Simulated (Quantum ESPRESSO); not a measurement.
# Angle-resolved view of monolayer ScCl, part 11 of 12

Aim: the bands that angle-resolved photoemission would see on monolayer ScCl, and the vacuum level.

Quantum ESPRESSO 7.5; DFT, PBEsol, plane waves, ultrasoft GBRV pseudopotentials, scalar-relativistic.

So far. Step 6 (Projected DOS and spectra): At the Fermi level the DOS is 9.15 states/eV a cell, and on the broadened curves Sc 3d holds 79 % of the total there. Step 13 (Maps in the surface zone): In the map at -0.30 eV the intensity peaks 1.09 Å⁻¹ from the map's centre (the map runs past the first zone), and 68 % of the points pass 30 % of that peak; the grid step of 0.16 Å⁻¹ is coarse against sharp contours.

## Step 14: Other settings: self-consistent run

The geometry of step 4 again, with the cutoff, the density grid and the mixing changed.

This step: DFT, PBEsol, plane waves, ultrasoft GBRV pseudopotentials, scalar-relativistic; changed: ecutwfc = 30, mixing_beta = 0.2, mixing_mode = "TF" (Quantum ESPRESSO 7.5).

Other settings are tried.

scf.in

```
&control
  calculation = 'scf'
  prefix = 'pes'
  outdir = './tmp'
  pseudo_dir = './pp'
  tprnfor = .true.
/
&system
  ibrav = 0
  nat = 4
  ntyp = 2
  ecutwfc = 30.0
  ecutrho = 150.0
  occupations = 'smearing'
  nbnd = 26
  smearing = 'fd'
  degauss = 0.00147
/
&electrons
  conv_thr = 2.4e-08
  mixing_beta = 0.2
  electron_maxstep = 120
  mixing_mode = 'TF'
  mixing_ndim = 12
/
ATOMIC_SPECIES
Cl 35.4500 cl_pbesol_v1.4.uspp.F.UPF
Sc 44.9559 sc_pbesol_v1.uspp.F.UPF
CELL_PARAMETERS angstrom
 3.410542070 -0.000000000 0.000000000
 -1.705271030 2.953616070 0.000000000
 0.000000000 0.000000000 20.801412000
ATOMIC_POSITIONS crystal
Cl 0.333333330 0.666666670 0.637099900
Sc 0.000000000 0.000000000 0.560257410
Sc 0.666666670 0.333333330 0.439742590
Cl 0.333333330 0.666666670 0.362900100
K_POINTS automatic
12 12 1 0 0 0
```

Launch:

```sh
$ OMP_NUM_THREADS=1 mpirun -n 4 pw.x -nk 4 -in scf.in > scf.out
```

Output:

```text
[banner, memory and clock lines left out]
Program PWSCF v.7.5 starts

          URL

     Message from routine setup:
     using ibrav=0 with symmetry is DISCOURAGED, use correct ibrav instead

     G-vector sticks info

     bravais-lattice index     =            0
     lattice parameter (alat)  =       6.4450  a.u.
     unit-cell volume          =    1414.0569 (a.u.)^3
     number of atoms/cell      =            4
     number of atomic types    =            2
     number of electrons       =        36.00
     number of Kohn-Sham states=           26
     kinetic-energy cutoff     =      30.0000  Ry
     charge density cutoff     =     150.0000  Ry
     scf convergence threshold =      2.4E-08
     mixing beta               =       0.2000
     number of iterations used =           12  TF        mixing
     Exchange-correlation= SLA  PW   PSX  PSC
                           (   1   4  10   8   0   0   0)

     celldm(1)=   6.444990  celldm(2)=   0.000000  celldm(3)=   0.000000
     celldm(4)=   0.000000  celldm(5)=   0.000000  celldm(6)=   0.000000

     crystal axes: (cart. coord. in units of alat)
               a(1) = (   1.000000  -0.000000   0.000000 )
               a(2) = (  -0.500000   0.866025   0.000000 )
               a(3) = (   0.000000   0.000000   6.099151 )

     reciprocal axes: (cart. coord. in units 2 pi/alat)
               b(1) = (  1.000000  0.577350 -0.000000 )
               b(2) = (  0.000000  1.154701 -0.000000 )
               b(3) = ( -0.000000 -0.000000  0.163957 )

     PseudoPot. # 1 for Cl read from file:
     ./pp/cl_pbesol_v1.4.uspp.F.UPF
     Pseudo is Ultrasoft + core correction, Zval =  7.0
     Generated by new atomic code, or converted to UPF format
     Using radial grid of  909 points,  6 beta functions with:
                l(1) =   0
                l(2) =   0
                l(3) =   1
                l(4) =   1
                l(5) =   2
                l(6) =   2
     Q(r) pseudized with  8 coefficients,  rinner =    1.300   1.300   1.300
                                                       1.300   1.300

     PseudoPot. # 2 for Sc read from file:
     ./pp/sc_pbesol_v1.uspp.F.UPF
     Pseudo is Ultrasoft + core correction, Zval = 11.0
     Generated by new atomic code, or converted to UPF format
     Using radial grid of  849 points,  6 beta functions with:
                l(1) =   0
                l(2) =   0
                l(3) =   1
                l(4) =   1
                l(5) =   2
                l(6) =   2
     Q(r) pseudized with  6 coefficients,  rinner =    1.200   1.200   1.200
                                                       1.200   1.200

     atomic species   valence    mass     pseudopotential
     Cl                7.00    35.45000     Cl( 1.00)
     Sc               11.00    44.95590     Sc( 1.00)

     12 Sym. Ops., with inversion, found ( 6 have fractional translation)

   Cartesian axes

     site n.     atom                  positions (alat units)
         1        Cl     tau(   1) = (  -0.0000000   0.5773503   3.8857687  )
         2        Sc     tau(   2) = (   0.0000000   0.0000000   3.4170947  )
         3        Sc     tau(   3) = (   0.5000000   0.2886751   2.6820566  )
         4        Cl     tau(   4) = (  -0.0000000   0.5773503   2.2133826  )

     number of k points=    19  Fermi-Dirac smearing, width (Ry)=  0.0015
                       cart. coord. in units 2pi/alat
        k(    1) = (   0.0000000   0.0000000   0.0000000), wk =   0.0138889
        k(    2) = (   0.0000000   0.0962250   0.0000000), wk =   0.0833333
        k(    3) = (   0.0000000   0.1924501   0.0000000), wk =   0.0833333
        k(    4) = (   0.0000000   0.2886751   0.0000000), wk =   0.0833333
        k(    5) = (   0.0000000   0.3849002   0.0000000), wk =   0.0833333
        k(    6) = (   0.0000000   0.4811252   0.0000000), wk =   0.0833333
        k(    7) = (   0.0000000  -0.5773503   0.0000000), wk =   0.0416667
        k(    8) = (   0.0833333   0.1443376   0.0000000), wk =   0.0833333
        k(    9) = (   0.0833333   0.2405626   0.0000000), wk =   0.1666667
        k(   10) = (   0.0833333   0.3367877   0.0000000), wk =   0.1666667
        k(   11) = (   0.0833333   0.4330127   0.0000000), wk =   0.1666667
        k(   12) = (   0.0833333   0.5292377   0.0000000), wk =   0.1666667
        k(   13) = (   0.1666667   0.2886751   0.0000000), wk =   0.0833333
        k(   14) = (   0.1666667   0.3849002   0.0000000), wk =   0.1666667
        k(   15) = (   0.1666667   0.4811252   0.0000000), wk =   0.1666667
        k(   16) = (   0.1666667   0.5773503   0.0000000), wk =   0.0833333
        k(   17) = (   0.2500000   0.4330127   0.0000000), wk =   0.0833333
        k(   18) = (   0.2500000   0.5292377   0.0000000), wk =   0.1666667
        k(   19) = (   0.3333333   0.5773503   0.0000000), wk =   0.0277778

     Dense  grid:    44013 G-vectors     FFT dimensions: (  27,  27, 160)

     Smooth grid:    31493 G-vectors     FFT dimensions: (  24,  24, 144)

     Initial potential from superposition of free atoms

     starting charge      35.9955, renormalised to      36.0000

     negative rho (up, down):  3.541E-02 0.000E+00
     Starting wfcs are   34 randomized atomic wfcs

     per-process dynamical memory:    65.4 Mb

     Self-consistent Calculation

     iteration #  1     ecut=    30.00 Ry     beta= 0.20
     Davidson diagonalization with overlap
     ethr =  1.00E-02,  avg # of iterations =  2.0

     Threshold (ethr) on eigenvalues was too large:
     Diagonalizing with lowered threshold

     Davidson diagonalization with overlap
     ethr =  4.50E-04,  avg # of iterations =  2.8

     negative rho (up, down):  3.526E-02 0.000E+00

     total energy              =    -255.35039502 Ry
     estimated scf accuracy    <       0.20756782 Ry

     iteration #  2     ecut=    30.00 Ry     beta= 0.20
     Davidson diagonalization with overlap
     ethr =  5.77E-04,  avg # of iterations =  1.0

     negative rho (up, down):  3.533E-02 0.000E+00

     total energy              =    -255.29396585 Ry
     estimated scf accuracy    <       0.18473797 Ry

     iteration #  3     ecut=    30.00 Ry     beta= 0.20
     Davidson diagonalization with overlap
     ethr =  5.13E-04,  avg # of iterations =  3.0

     negative rho (up, down):  3.444E-02 0.000E+00

     total energy              =    -255.31456595 Ry
     estimated scf accuracy    <       0.04779016 Ry

     iteration #  4     ecut=    30.00 Ry     beta= 0.20
     Davidson diagonalization with overlap
     ethr =  1.33E-04,  avg # of iterations =  3.0

[...]
total energy              =    -255.31104924 Ry
     estimated scf accuracy    <       0.00266146 Ry

     iteration # 15     ecut=    30.00 Ry     beta= 0.20
     Davidson diagonalization with overlap
     ethr =  4.67E-06,  avg # of iterations =  2.4

     negative rho (up, down):  5.104E-02 0.000E+00

     total energy              =    -255.31126083 Ry
     estimated scf accuracy    <       0.00206997 Ry

     iteration # 16     ecut=    30.00 Ry     beta= 0.20
[...]
total energy              =    -255.31038762 Ry
     estimated scf accuracy    <       0.00201075 Ry

[...]
total energy              =    -255.31045449 Ry
[...]
iteration # 23     ecut=    30.00 Ry     beta= 0.20
     Davidson diagonalization with overlap
     ethr =  1.23E-07,  avg # of iterations =  3.3

[...]
total energy              =    -255.31044881 Ry
     estimated scf accuracy    <       0.00006865 Ry

     iteration # 24     ecut=    30.00 Ry     beta= 0.20
     Davidson diagonalization with overlap
     ethr =  1.23E-07,  avg # of iterations =  2.0

     negative rho (up, down):  3.649E-02 0.000E+00

     total energy              =    -255.31045425 Ry
     estimated scf accuracy    <       0.00000439 Ry

     iteration # 25     ecut=    30.00 Ry     beta= 0.20
     Davidson diagonalization with overlap
     ethr =  1.22E-08,  avg # of iterations =  4.1

     negative rho (up, down):  3.635E-02 0.000E+00

     total energy              =    -255.31045619 Ry
     estimated scf accuracy    <       0.00000329 Ry

     iteration # 26     ecut=    30.00 Ry     beta= 0.20
     Davidson diagonalization with overlap
     ethr =  9.15E-09,  avg # of iterations =  3.0

     negative rho (up, down):  3.626E-02 0.000E+00

     total energy              =    -255.31045768 Ry
     estimated scf accuracy    <       0.00000225 Ry

     iteration # 27     ecut=    30.00 Ry     beta= 0.20
     Davidson diagonalization with overlap
     ethr =  6.24E-09,  avg # of iterations =  2.5

     negative rho (up, down):  3.628E-02 0.000E+00

     total energy              =    -255.31045784 Ry
     estimated scf accuracy    <       0.00000086 Ry

     iteration # 28     ecut=    30.00 Ry     beta= 0.20
     Davidson diagonalization with overlap
     ethr =  2.39E-09,  avg # of iterations =  3.7

     negative rho (up, down):  3.627E-02 0.000E+00

     total energy              =    -255.31045812 Ry
     estimated scf accuracy    <       0.00000024 Ry

     iteration # 29     ecut=    30.00 Ry     beta= 0.20
     Davidson diagonalization with overlap
     ethr =  6.60E-10,  avg # of iterations =  3.3

     negative rho (up, down):  3.627E-02 0.000E+00

     total energy              =    -255.31045813 Ry
     estimated scf accuracy    <       0.00000008 Ry

     iteration # 30     ecut=    30.00 Ry     beta= 0.20
     Davidson diagonalization with overlap
     ethr =  2.25E-10,  avg # of iterations =  2.1

     negative rho (up, down):  3.631E-02 0.000E+00

     End of self-consistent calculation

          k = 0.0000 0.0000 0.0000 (  3981 PWs)   bands (ev):

   -48.5610 -48.5224 -27.4136 -27.1968 -27.1921 -27.1921 -27.1521 -27.1521
   -16.2086 -16.1905  -5.2610  -4.9494  -3.0641  -3.0641  -3.0334  -3.0334
    -1.1458   0.8461   2.2828   2.2828   2.3785   2.8312   2.8312   3.1054
     3.1054   4.0883

          k = 0.0000 0.0962 0.0000 (  3973 PWs)   bands (ev):

   -48.5587 -48.5213 -27.4072 -27.2289 -27.1966 -27.1764 -27.1672 -27.1546
   -16.1720 -16.1563  -5.1863  -4.8971  -3.3048  -3.2844  -3.1031  -3.0718
    -1.0499   0.8526   2.1078   2.3025   2.4326   2.7896   2.8890   3.1031
     3.1961   3.9789

          k = 0.0000 0.1925 0.0000 (  3960 PWs)   bands (ev):

   -48.5524 -48.5184 -27.3903 -27.2783 -27.2126 -27.2088 -27.1664 -27.1616
   -16.0710 -16.0605  -4.9841  -4.7592  -3.9141  -3.8309  -3.2070  -3.1767
    -0.8738   0.8348   1.7419   2.3970   2.4077   2.8305   3.0621   3.2101
     3.4084   4.0432

          k = 0.0000 0.2887 0.0000 (  3926 PWs)   bands (ev):

   -48.5435 -48.5147 -27.3725 -27.3360 -27.2634 -27.2250 -27.1716 -27.1672
   -15.9294 -15.9239  -4.7218  -4.6339  -4.5921  -4.4290  -3.3440  -3.3176
    -0.6724   0.7718   1.3524   2.2055   2.5792   3.1185   3.3423   3.4699
     3.6565   4.3448

          k = 0.0000 0.3849 0.0000 (  3916 PWs)   bands (ev):

   -48.5339 -48.5117 -27.3921 -27.3803 -27.2812 -27.2408 -27.1819 -27.1754
   -15.7838 -15.7797  -5.1807  -5.1175  -4.4665  -4.3738  -3.4769  -3.4540
    -0.3919   0.6823   1.0346   1.9909   2.7794   3.5566   3.6835   3.8497
     3.9120   4.4430

          k = 0.0000 0.4811 0.0000 (  3904 PWs)   bands (ev):

   -48.5260 -48.5102 -27.4302 -27.4122 -27.2620 -27.2521 -27.1896 -27.1896
[...]
4.2450   4.5070

          k = 0.0000-0.5774 0.0000 (  3908 PWs)   bands (ev):

[...]
4.4352   4.5289

          k = 0.0833 0.1443 0.0000 (  3945 PWs)   bands (ev):

[...]
3.3149   4.0650

          k = 0.0833 0.2406 0.0000 (  3947 PWs)   bands (ev):

[...]
3.5742   4.1673

          k = 0.0833 0.3368 0.0000 (  3932 PWs)   bands (ev):

[...]
3.9217   4.2917

          k = 0.0833 0.4330 0.0000 (  3911 PWs)   bands (ev):

[...]
4.2167   4.4509

          k = 0.0833 0.5292 0.0000 (  3916 PWs)   bands (ev):

[...]
4.3684   4.5520

          k = 0.1667 0.2887 0.0000 (  3933 PWs)   bands (ev):

[...]
3.9360   4.1779

          k = 0.1667 0.3849 0.0000 (  3917 PWs)   bands (ev):

[...]
4.2347   4.3807

          k = 0.1667 0.4811 0.0000 (  3913 PWs)   bands (ev):

[...]
4.3542   4.5909

          k = 0.1667 0.5774 0.0000 (  3900 PWs)   bands (ev):

[...]
4.2974   4.6693

          k = 0.2500 0.4330 0.0000 (  3906 PWs)   bands (ev):

[...]
-15.6323 -15.6322  -5.2679  -5.2428  -4.2781  -4.2687  -4.2436  -4.1634
     0.0558   0.7589   0.8059   2.7877   2.8398   3.0536   3.5692   4.3269
     4.3397   4.6159

          k = 0.2500 0.5292 0.0000 (  3918 PWs)   bands (ev):

   -48.5174 -48.5108 -27.4037 -27.3807 -27.3382 -27.2824 -27.2153 -27.1908
   -15.5765 -15.5753  -5.2879  -5.2850  -4.5274  -4.5011  -4.1815  -4.1434
     0.3165   0.6999   0.7585   2.7326   2.9843   3.3740   3.7961   4.0932
     4.2280   4.8420

          k = 0.3333 0.5774 0.0000 (  3906 PWs)   bands (ev):

   -48.5133 -48.5133 -27.3883 -27.3632 -27.3632 -27.3078 -27.2022 -27.2022
   -15.5563 -15.5542  -5.1108  -5.1108  -4.8157  -4.8157  -4.1621  -4.1224
     0.3997   0.7341   0.7341   3.0493   3.0493   3.2810   3.8283   3.8283
     4.1371   5.0087

     the Fermi energy is     0.7739 ev

!    total energy              =    -255.31045817 Ry
     estimated scf accuracy    <          8.4E-09 Ry
     smearing contrib. (-TS)   =      -0.00117994 Ry
     internal energy E=F+TS    =    -255.30927822 Ry

     The total energy is F=E-TS. E is the sum of the following terms:
     one-electron contribution =   -1342.90797421 Ry
     hartree contribution      =     672.04357703 Ry
     xc contribution           =     -45.21935591 Ry
     ewald contribution        =     460.77447486 Ry

     convergence has been achieved in  30 iterations

     negative rho (up, down):  3.631E-02 0.000E+00

     Forces acting on atoms (cartesian axes, Ry/au):

     atom    1 type  1   force =    -0.00000000   -0.00000000    0.00347835
     atom    2 type  2   force =    -0.00000000    0.00000000    0.00123460
     atom    3 type  2   force =     0.00000000    0.00000000   -0.00123460
     atom    4 type  1   force =    -0.00000000   -0.00000000   -0.00347835

     Total force =     0.005220     Total SCF correction =     0.000135

     XML data file, charge density, pseudopotentials, collected wavefunctions

                                        0.00s GPU  (     580 calls)
```

Elapsed: 21 s, on 4 MPI ranks of Intel Xeon 6975P-C (Granite Rapids), shared host.

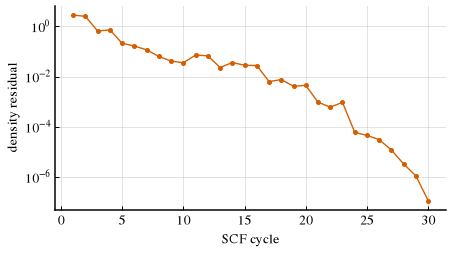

Residual by cycle in this run.

The run finished with changed settings (ecutwfc = 30, mixing_beta = 0.2 and mixing_mode = "TF"); it serves as a test.

## Step 15: Other settings: planar potential

pp.x writes the bare plus Hartree potential and average.x takes its planar mean, whose flat part in the vacuum is the vacuum level.

pp.in

```
&inputpp
  prefix = 'pes'
  outdir = './tmp'
  filplot = 'v.dat'
  plot_num = 11
/
```

average.in

```
1
v.dat
1.0
400
3
3.779
```

Launch:

```sh
$ OMP_NUM_THREADS=1 pp.x -in pp.in > pp.out
$ OMP_NUM_THREADS=1 average.x < average.in > average.out
```

Output:

```text
[banner, memory and clock lines left out]
Program POST-PROC v.7.5 starts

          URL

     ./tmp/pes.save/

     IMPORTANT: XC functional enforced from input :
     Exchange-correlation= PBESOL
                           (   1   4  10   8   0   0   0)
     Any further DFT definition will be discarded
     Please, verify this is what you really want

     G-vector sticks info

     negative rho (up, down):  3.631E-02 0.000E+00

     Calling punch_plot, plot_num =  11
     Writing data to file  v.dat
     Message from routine chdens:
     namelist plot not found or invalid, exiting
```

Wall time 2.8 s (1 MPI rank).

The run finished with changed settings (ecutwfc = 30, mixing_beta = 0.2 and mixing_mode = "TF"); it serves as a test.

[end of part 11 of 12]

[Logs are printed without paths, hosts, clocks, repeated set-up lines and the standing remarks that a program may print on its own settings, such as how far it seeks lower states.]

[Hosts, paths, dates, database ids (printed as entryN), source tags and the programs' standing remarks are cut or masked in the printed files.]

[Maps of the electrostatic potential energy from the unnamed code leave out the sawtooth potential of an applied field or a dipole correction, so their vacuum need not be flat; work functions include it.]
